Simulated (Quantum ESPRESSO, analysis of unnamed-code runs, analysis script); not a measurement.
**Where Ge_Al puts its levels in AlN (P6_3mc) (Quantum ESPRESSO)**

Aim: transition levels and formation energies of Ge_Al in AlN (P6_3mc), from a cell of 72 host atoms with 1 Al taken out and 1 Ge put in.

Calculated with Quantum ESPRESSO 7.5; Quantum ESPRESSO plane-wave DFT, PBEsol, GBRV 1.5 PBEsol potentials.

## (1) Starting point

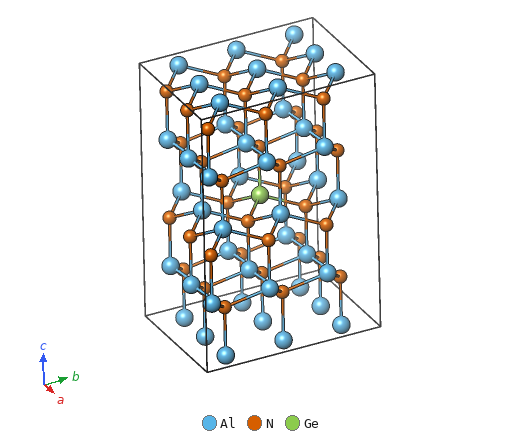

The cell as given, slightly off an axis (aluminium blue, nitrogen orange, germanium green). Some periodic images of atoms are drawn too.

The cell holds 72 atoms: 35 Al, 36 N and 1 Ge. Its edges and angles: a = 9.345 Å, b = 9.345 Å, c = 9.978 Å, α = 90.0°, β = 90.0°, γ = 120.0°. It derives from AlN (space group P6_3mc). Nearest the centre at fractional (0.444, 0.556, 0.500): Ge34 at 0.00 Å, N11 at 1.89 Å, N43 at 1.89 Å, N35 at 1.89 Å, N40 at 1.90 Å, Al9 at 3.08 Å, Al13 at 3.08 Å, Al41 at 3.08 Å.

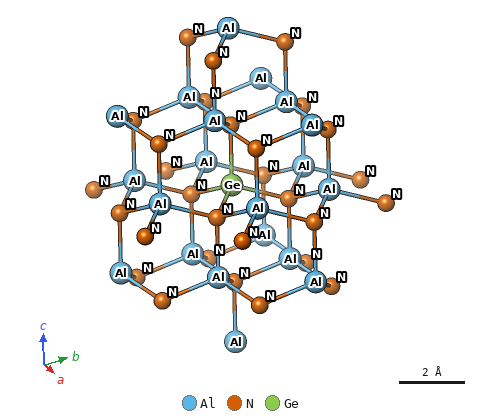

The atoms within 5 Å of the centre.

Coordinates:

```xyz
72
Lattice="9.3450 0.0000 0.0000 -4.6725 8.0930 0.0000 0.0000 0.0000 9.9778" Properties=species:S:1:pos:R:3 pbc="T T T"
Al    1.5575    0.8992    2.4901
Al    0.0000    1.7984    4.9845
N     1.5575    0.8992    4.3946
N     0.0000    1.7984    1.9002
Al    1.5575    0.8992    7.4790
Al    0.0000    1.7984    9.9734
N     1.5575    0.8992    9.3835
N     0.0000    1.7984    6.8891
Al    0.0000    3.5969    2.4901
Al   -1.5575    4.4961    4.9845
N     0.0000    3.5969    4.3946
N    -1.5575    4.4961    1.9002
Al    0.0000    3.5969    7.4790
Al   -1.5575    4.4961    9.9734
N     0.0000    3.5969    9.3835
N    -1.5575    4.4961    6.8891
Al   -1.5575    6.2945    2.4901
Al   -3.1150    7.1938    4.9845
N    -1.5575    6.2945    4.3946
N    -3.1150    7.1938    1.9002
Al   -1.5575    6.2945    7.4790
Al   -3.1150    7.1938    9.9734
N    -1.5575    6.2945    9.3835
N    -3.1150    7.1938    6.8891
Al    4.6725    0.8992    2.4901
Al    3.1150    1.7984    4.9845
N     4.6725    0.8992    4.3946
N     3.1150    1.7984    1.9002
Al    4.6725    0.8992    7.4790
Al    3.1150    1.7984    9.9734
N     4.6725    0.8992    9.3835
N     3.1150    1.7984    6.8891
Al    3.1150    3.5969    2.4901
Ge    1.5575    4.4961    4.9845
N     3.1150    3.5969    4.3946
N     1.5575    4.4961    1.9002
Al    3.1150    3.5969    7.4790
Al    1.5575    4.4961    9.9734
N     3.1150    3.5969    9.3835
N     1.5575    4.4961    6.8891
Al    1.5575    6.2945    2.4901
Al    0.0000    7.1938    4.9845
N     1.5575    6.2945    4.3946
N     0.0000    7.1938    1.9002
Al    1.5575    6.2945    7.4790
Al    0.0000    7.1938    9.9734
N     1.5575    6.2945    9.3835
N     0.0000    7.1938    6.8891
Al    7.7875    0.8992    2.4901
Al    6.2300    1.7984    4.9845
N     7.7875    0.8992    4.3946
N     6.2300    1.7984    1.9002
Al    7.7875    0.8992    7.4790
Al    6.2300    1.7984    9.9734
N     7.7875    0.8992    9.3835
N     6.2300    1.7984    6.8891
Al    6.2300    3.5969    2.4901
Al    4.6725    4.4961    4.9845
N     6.2300    3.5969    4.3946
N     4.6725    4.4961    1.9002
Al    6.2300    3.5969    7.4790
Al    4.6725    4.4961    9.9734
N     6.2300    3.5969    9.3835
N     4.6725    4.4961    6.8891
Al    4.6725    6.2945    2.4901
Al    3.1150    7.1938    4.9845
N     4.6725    6.2945    4.3946
N     3.1150    7.1938    1.9002
Al    4.6725    6.2945    7.4790
Al    3.1150    7.1938    9.9734
N     4.6725    6.2945    9.3835
N     3.1150    7.1938    6.8891
```

The host's dielectric constants go in as inputs: (4.51, 4.51, 4.73) along x, y and z for the electrons alone, (8.19, 8.19, 9.69) along x, y and z with the ions, from a response run on this crystal (DFPT, PBEsol, ph.x of Quantum ESPRESSO) at that run's own cell.

The cell's shortest repeat is 9.3 Å.

## (2) Quantum ESPRESSO: the charge states

Each charge needs its own total energy at its own relaxed structure. These runs start from structures relaxed at a lower cutoff in the same cell. A uniform background keeps charged cells neutral.

Method: Quantum ESPRESSO plane-wave DFT, PBEsol, GBRV 1.5 PBEsol potentials. One state in full; the table below says how the others differ.

Contents of pw.in:

```
&CONTROL
  calculation = 'relax'
  prefix = 'pwscf'
  outdir = './tmp'
  pseudo_dir = './pseudo'
  tprnfor = .true.
  disk_io = 'low'
  nstep = 70
  forc_conv_thr = 0.00097
  etot_conv_thr = 0.0001
/
&SYSTEM
  ibrav = 0
  nat = 72
  ntyp = 3
  ecutwfc = 40
  ecutrho = 324
  nbnd = 153
  occupations = 'fixed'
  tot_charge = 1
  nosym = .true.
/
&ELECTRONS
  conv_thr = 7d-08
  electron_maxstep = 100
  mixing_beta = 0.5
/
&IONS
  ion_dynamics = 'bfgs'
/
ATOMIC_SPECIES
Al    26.9815 al_pbesol_v1.uspp.F.UPF
N     14.0070 n_pbesol_v1.2.uspp.F.UPF
Ge    72.6300 ge_pbesol_v1.4.uspp.F.UPF
CELL_PARAMETERS angstrom
   9.3449669907   -0.0000000009    0.0000000000
  -4.6724836458    8.0929788935    0.0000000000
   0.0000000000    0.0000000000    9.9778323650
ATOMIC_POSITIONS angstrom
Al     1.5615453944    0.8962919365    2.4928641524
Al     0.0017681156    1.7744769760    4.9999485077
[... 6 atom lines left out ...]
Al     0.0023676080    3.5947563920    2.4639778575
[... 1 atom line left out ...]
N      0.0145416833    3.6074004738    4.4009886717
[... 1 atom line left out ...]
Al    -0.0227023993    3.5850031733    7.5021717641
[... 19 atom lines left out ...]
Al     3.1206620993    3.5952907065    2.4661032513
Ge     1.5559336641    4.4996554322    4.9992512066
N      3.0967588874    3.6123087406    4.4018151112
N      1.5640266446    4.4942881002    1.9100428964
Al     3.1399277757    3.5875223738    7.5005327412
[... 2 atom lines left out ...]
N      1.5593801017    4.4969704097    6.8816429246
Al     1.5615682273    6.2965176454    2.4641696624
[... 1 atom line left out ...]
N      1.5560658234    6.2806682115    4.4022416325
[... 1 atom line left out ...]
Al     1.5579137405    6.3253596105    7.5006670809
[... 26 atom lines left out ...]
N      3.1182352956    7.1938577765    6.8921357595
K_POINTS crystal
1
0.25 0.25 0.25 1.0
```

Contents of pp_potential.in:

```
&INPUTPP
  prefix = 'pwscf'
  outdir = './tmp'
  filplot = 'potential.dat'
  plot_num = 11
/
&PLOT
  nfile = 1
  filepp(1) = 'potential.dat'
  iflag = 3
  output_format = 6
  fileout = 'potential.cube'
/
```

Started as:

```sh
> OMP_NUM_THREADS=1 mpirun -n 2 pw.x -in pw.in > pw.out
> OMP_NUM_THREADS=1 mpirun -n 2 pp.x -in pp_potential.in > pp_potential.out
```

Log:

```text
[shortened: banners, details of potentials and solvers, and blank lines are left out]
     bravais-lattice index     =            0
     lattice parameter (alat)  =      17.6594  a.u.
     unit-cell volume          =    5092.3587 (a.u.)^3
     number of atoms/cell      =           72
     number of atomic types    =            3
     number of electrons       =       298.00
     number of Kohn-Sham states=          153
     kinetic-energy cutoff     =      40.0000  Ry
     charge density cutoff     =     324.0000  Ry
     scf convergence threshold =      7.0E-08
     mixing beta               =       0.5000
     number of iterations used =            8  plain     mixing
     energy convergence thresh.=      1.0E-04
     force convergence thresh. =      9.7E-04
     Exchange-correlation= SLA  PW   PSX  PSC
                           (   1   4  10   8   0   0   0)
     nstep                     =           70
     crystal axes: (cart. coord. in units of alat)
               a(1) = (   1.000000  -0.000000   0.000000 )
               a(2) = (  -0.500000   0.866025   0.000000 )
               a(3) = (   0.000000   0.000000   1.067723 )
     PseudoPot. # 1 for Al read from file:
     al_pbesol_v1.uspp.F.UPF
     Pseudo is Ultrasoft + core correction, Zval =  3.0
[...]
PseudoPot. # 2 for N  read from file:
     n_pbesol_v1.2.uspp.F.UPF
     Pseudo is Ultrasoft + core correction, Zval =  5.0
     PseudoPot. # 3 for Ge read from file:
     ge_pbesol_v1.4.uspp.F.UPF
     Pseudo is Ultrasoft + core correction, Zval = 14.0
[...]
atomic species   valence    mass     pseudopotential
     Al                3.00    26.98150     Al( 1.00)
[...]
Forces acting on atoms (cartesian axes, Ry/au):
     atom    1 type  1   force =    -0.00063936   -0.00008209   -0.00037656
[...]
Total force =     0.004283     Total SCF correction =     0.000131
[...]
number of scf cycles    =   1
     number of bfgs steps    =   0
     energy             new  =   -1178.0712295755 Ry
     new trust radius        =       0.0010196961 bohr
[...]
ATOMIC_POSITIONS (angstrom)
Al               1.5612070611        0.8962484980        2.4926648859
[...]
Self-consistent Calculation
     iteration #  1     ecut=    40.00 Ry     beta= 0.50
     total energy              =   -1178.07124398 Ry
     estimated scf accuracy    <       0.00000298 Ry
     iteration #  2     ecut=    40.00 Ry     beta= 0.50
     total energy              =   -1178.07124451 Ry
     estimated scf accuracy    <       0.00000027 Ry
     iteration #  3     ecut=    40.00 Ry     beta= 0.50
[...]
k = 0.2500 0.4330 0.2341 ( 21770 PWs)   bands (ev):
   -16.6350 -16.6325 -16.6315 -16.5287 -16.5257  -8.3329  -7.6263  -7.4173
[...]
highest occupied, lowest unoccupied level (ev):     6.8808   11.8785
!    total energy              =   -1178.07124456 Ry
     estimated scf accuracy    <       0.00000003 Ry
[...]
convergence has been achieved in   3 iterations
     Forces acting on atoms (cartesian axes, Ry/au):
     atom    1 type  1   force =    -0.00033074    0.00000937   -0.00017857
[...]
Total force =     0.002877     Total SCF correction =     0.000364
[...]
bfgs converged in   2 scf cycles and   1 bfgs steps
[...]
End of BFGS Geometry Optimization
     Final energy             =   -1178.0712445583 Ry
[...]
ATOMIC_POSITIONS (angstrom)
Al               1.5612070611        0.8962484980        2.4926648859
[...]
JOB DONE.
```

Wall time 2.4 min (2 MPI ranks of Intel Xeon Platinum 8488C (Sapphire Rapids), shared host); peak memory 2 GiB.

The runs, on 2 MPI ranks of Intel Xeon Platinum 8488C (Sapphire Rapids), shared host:

```
charge  moment held (μB)                k-points  occupations    outcome  force calls  largest force component (eV/Å)     time
    +1           no spin  one point at (¼, ¼, ¼)        fixed  converged            2                           0.017  2.4 min
     0                 1  one point at (¼, ¼, ¼)        fixed  converged            3                           0.023  6.5 min
```

## (3) Corrections and levels

A charged cell interacts with its periodic copies and the background. The energy of a point charge, screened by the host's static dielectric constant, removes the leading part. The potential at far atoms (Gaussian weight of 0.7 Å), less the host's and less the model's, gives a shift, which enters times the charge.

The host is the defect-free supercell at the same k-points; band edges come from the unit cell, dense mesh. Chemical potentials: Al (fcc), Ge (diamond) and N (N2 molecule), in the same program.

Quantum ESPRESSO, by state, in eV:

```
charge  moment (μB)  energy over the host, electrons at the valence top  point-charge term  shift at far sites  its spread  correction
     0            1                                            -2805.09              0.000               0.107       0.027       0.000
    +1            0                                            -2809.60              0.261               0.101       0.024       0.361
```

Potentials at atomic sites for charge +1, some of the atoms:

```
atom  distance from the model charge, at the starting site (Å)  potential less the host's (eV)  point-charge model (eV)
 N35                                                     1.869                          -0.369                   -0.368
 Al9                                                     3.096                           0.056                   -0.067
Al45                                                     3.111                           0.047                   -0.065
Al42                                                     3.138                           0.020                   -0.048
 N16                                                     3.648                           0.115                    0.009
 N64                                                     3.655                           0.114                    0.009
 N68                                                     4.378                           0.152                    0.064
 Al5                                                     4.386                           0.206                    0.064
 N47                                                     4.758                           0.148                    0.062
Al57                                                     5.370                           0.204                    0.086
Al61                                                     5.378                           0.194                    0.086
 N71                                                     5.690                           0.215                    0.112
Al70                                                     5.877                           0.223                    0.104
 N52                                                     6.210                           0.199                    0.110
Al54                                                     7.342                           0.261                    0.130
```

Levels between the charges obtained, the lowest state of each, in eV from the valence top:

```
 level  corrected  uncorrected
(+1/0)      4.151        4.512
```

Limit set by the element alone; other compounds of these elements are not counted. Chemical potentials from the elements' reference states: Al 0.00 eV, N -2.98 eV, Ge 0.00 eV. Formation energies (Al-rich), with the Fermi level at the valence top and at the conduction bottom (gap 4.08 eV):

```
charge  at valence top (eV)  at conduction bottom (eV)  correction included (eV)
    +1                 0.68                       4.75                      0.36
     0                 4.83                       4.83                      0.00
```

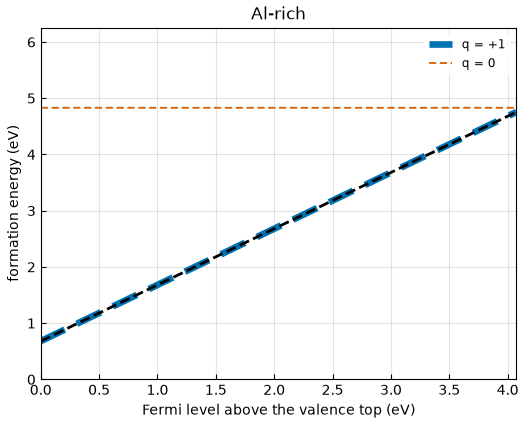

Formation energy against Fermi level; the thick line follows the lowest charge state.

Limit set by the element alone; other compounds of these elements are not counted. Chemical potentials from the elements' reference states: N 0.00 eV, Al -2.98 eV, Ge 0.00 eV. Formation energies (N-rich), with the Fermi level at the valence top and at the conduction bottom (gap 4.08 eV):

```
charge  at valence top (eV)  at conduction bottom (eV)  correction included (eV)
    +1                -2.30                       1.77                      0.36
     0                 1.85                       1.85                      0.00
```

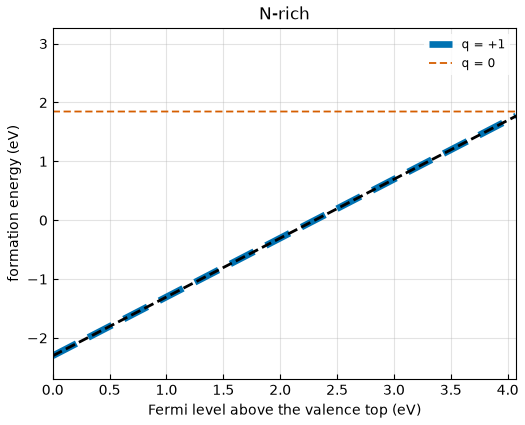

Formation energy against Fermi level; the thick line follows the lowest charge state.

## (4) What came out

| Item | Value |
| --- | --- |
| gap of the host | 4.08 eV |
| formation energy at charge plus 1, Fermi level at the valence top, the exchanged atoms from their elements | 0.68 eV |

With Quantum ESPRESSO, Ge_Al has no stable level inside the gap between charges 0 and +1 (the lowest state changes at (+1/0) 4.15 eV), in a gap of 4.08 eV. The largest correction, 0.361 eV at charge +1, is 0.261 eV from the point charge and 0.101 eV from the shift. Of the steps between neighbouring charges, (+1/0) (4.15 eV) lies outside the gap. Where such a step puts a carrier into a host band, it costs more at these k-points than at the band edge (no band-filling term is applied), and its value means little; where the carrier stays bound, the too small gap or a large relaxation puts the step outside. At this k-point the host supercell misses the unit cell's energy on a dense mesh by 0.016 eV an atom, so the levels may move on a mesh. Under N-rich conditions the lowest formation energy of the charges run is negative for Fermi levels from 0.00 to 2.30 eV. The foreign element is taken from its own standard phase; compounds that it forms with the host's elements would lower its chemical potential, for oxides and fluorides by several eV, and raise these energies as much. Where the chemical potentials rest on the N2 molecule, as in the limit rich in that element, it is taken at 0 K, with no correction of the binding and no zero-point energy. What this leaves open: one k-point off the zone centre stands for the whole zone; PBEsol makes the gap too small and tends to spread out bound carriers.

[Logs are printed without paths, hosts, clocks, repeated set-up lines and the standing remarks that a program may print on its own settings, such as how far it seeks lower states.]

[Hosts, paths, dates, database ids (printed as entryN), source tags and the programs' standing remarks are cut or masked in the printed files.]

[Where a table of states has a column of steps, it counts the stored structures, which are thinned; the runs took as many ionic steps or more.]

[For some hosts the program warned that the k-mesh of the response run may be too coarse for force constants and the static dielectric constant; such warnings are not shown here.]
